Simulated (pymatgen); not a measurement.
# VAgP₂Se₆ seen with X-rays and with neutrons

VAgP₂Se₆ in the monoclinic space group C2; a = 6.340 Å, b = 11.020 Å, c = 6.982 Å and β = 106.8°. The two patterns below are simulations from the same structure, for Cu Kα₁ radiation (1.5406 Å) and neutrons of 1.909 Å (without magnetic scattering). The axis Q = 4π sin θ/λ doesn’t depend on the wavelength, so lines of the same planes stand at the same place.

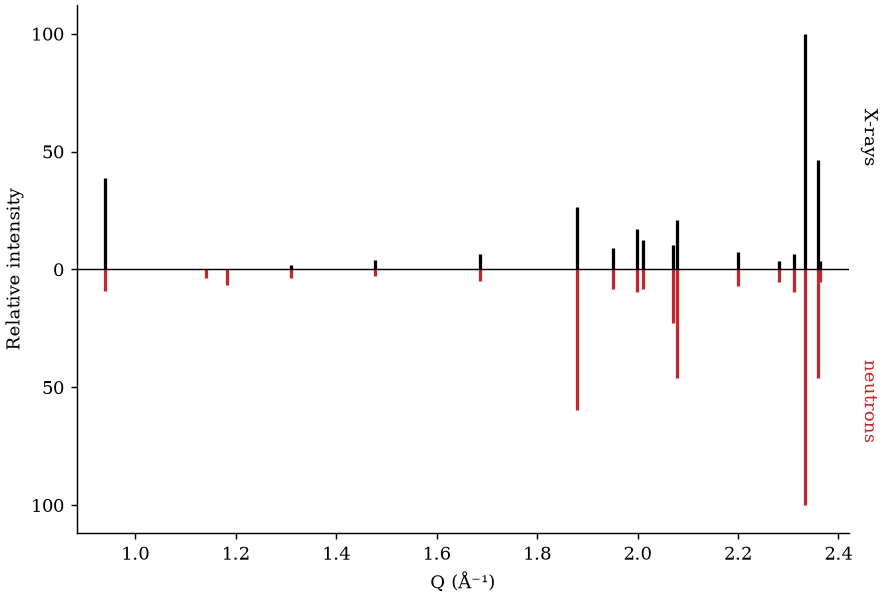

(131), at d = 2.693 Å, is the strongest line with both in the range shown. (002) goes from 26 % with X-rays to 60 % with neutrons. (001) goes from 39 % with X-rays to 9 % with neutrons. X-rays scatter from electrons, so Ag with 47 of them outweighs P with 15, and the atoms' scattering falls off towards high Q. Neutrons scatter from nuclei, without such a fall-off, and with scattering lengths that have nothing to do with the number of electrons: 5.9 fm for Ag, 8.0 fm for Se, −0.4 fm for V and 5.1 fm for P. The negative sign of V means a phase opposite to that of the other nuclei. The X-ray pattern was computed with the atoms at rest, the neutron pattern with B factors of 1.1 to 1.4 Å². Both patterns are scaled to their strongest line in the range shown; lines under about 2 % are missing.

Wall times of the underlying runs (pymatgen, VAgP2Se6), all on 1 thread of Arm Neoverse V1, shared host:

| run | wall time |
| --- | --- |
| X-ray powder pattern | 1.6 s |
| neutron powder pattern | 1.6 s |
